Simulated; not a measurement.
C

```
C
1.0
     2.59071    0.00000    0.00000
    -1.29535    2.24362    0.00000
     0.00000    0.00000    6.46874
C
4
Direct
  0.00000 0.00000 0.75000
  0.00000 0.00000 0.25000
  0.33333 0.66667 0.75000
  0.66667 0.33333 0.25000
```

Space group P6₃/mmc; a point of a scan over the structure, not its minimum; computed pressure about −35 GPa in this cell; PAW files of the earlier set (soft_1).

Method: DFT PBE+D3(BJ), scalar-relativistic, plane waves, PAW.

The density is the valence pseudo-density of a PAW calculation; it isn't the true density close to the nuclei.

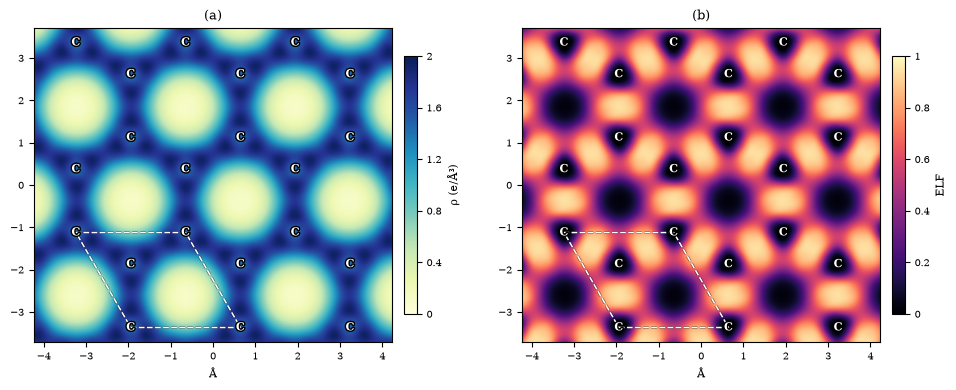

Figure 1. (a) valence charge density (pseudo); (b) electron localisation function on the (001) plane of the conventional cell.

> Interpret the plot.

The section cuts through C sites.
C–C (1.50 Å): ρ at the midpoint is about 1.8 e/Å³; the ELF peaks at about 0.95 between the atoms.
Between the atoms the lowest density in this plane is 0.11 e/Å³.

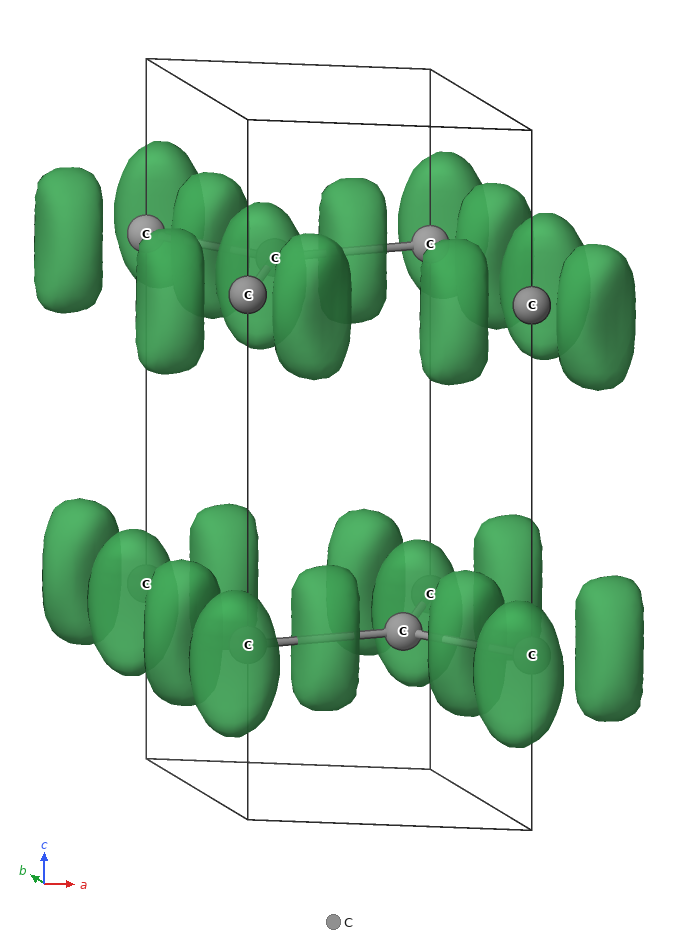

Figure 2. Isosurface of the electron localisation function at 0.8 (green), seen slightly off an axis. Core shells and regions of very low density are left out. Sticks mark near contacts.

> What do the ELF domains correspond to?

The ELF exceeds this value in six regions between bonded C–C atoms, counted in one cell of 4 atoms. Any copies at cell faces, edges or corners count once.

> Does the calculation give a band gap?

It is metallic or semimetallic at this level of theory: no gap opens.

Cost: the PBE+D3(BJ) single point behind this (4 atoms in its input) took 7.3 s (wall time) on 2 threads of Arm Neoverse V1, with a peak memory of 0.4 GiB. Launch command: `dft run input.yaml --threads 2 --pin off --max-ram 4096MiB --backend cpu --events-out ev --progress --plain --runs-dir out`. The host was shared with other jobs. The program was a development build.
